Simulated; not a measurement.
# PbF₂: crystal structure

PbF₂ in the orthorhombic space group Pnma, with a = 6.269 Å, b = 3.789 Å and c = 7.523 Å. The picture shows the structure after relaxing cell and atoms with LDA.

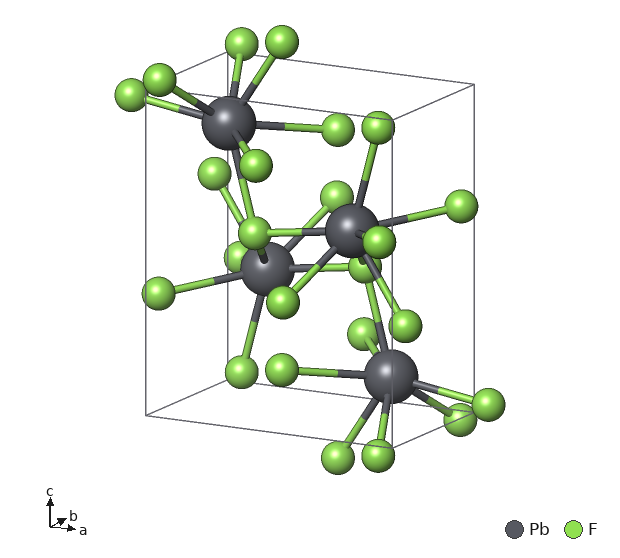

Thin lines mark the conventional cell. Atoms beyond the cell are drawn where they complete the neighbours of those inside.

Each Pb has seven F neighbours, 2.42–2.59 Å away. Taken together, the bonds run through the whole crystal in three dimensions.

With 4 formula units in a cell of 178.7 Å³ the density is 9.12 g/cm³.

Cost of the run (cell relaxation, LDA, PbF2, 12 atoms, k-mesh 4×6×4, cutoff 1142.9 eV): 5.1 min of wall time on 4 threads of Arm Neoverse V1, shared host.
